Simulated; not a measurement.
# YZn: projected density of states

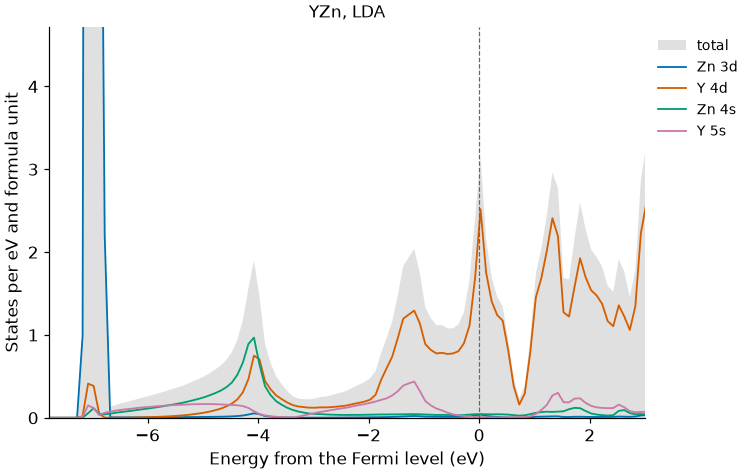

YZn, cubic, space group Pm3̄m (No. 221), a = 3.560 Å. Computed with LDA (a plane-wave cutoff of 420 eV and 12 × 12 × 12 k-points); the density of states was taken on 16 × 16 × 16 k-points. Zero is the Fermi level. The Zn 3d peak near −7.0 eV runs off the scale; it reaches 51. Much of the empty weight without a curve is what the projection leaves unassigned; the run counts them as Y 5p and Zn 4p, though other empty shells have a part in them.

At the Fermi level lie 3.0 states per eV and formula unit, mainly Y 4d (76 %). The Fermi level lies at a peak of the curve, which within 1.5 eV falls to 1.1 below and 0.24 above. From the Fermi level filled states run without a break down to −7.2 eV; the lowest 1 eV of this range is almost purely Zn 3d (98 %). The tallest filled peak in the plot stands near −7.0 eV and is nearly all Zn 3d (98 %).

LDA puts filled localised shells such as Zn 3d too close to the Fermi level.

Cost of the run (SCF, fields at the nuclei and DOS, LDA, YZn, 2 atoms, k-mesh 12×12×12, cutoff 420 eV, dense mesh 16×16×16): 3.5 s of wall time on 4 threads of Arm Neoverse V1, shared host.
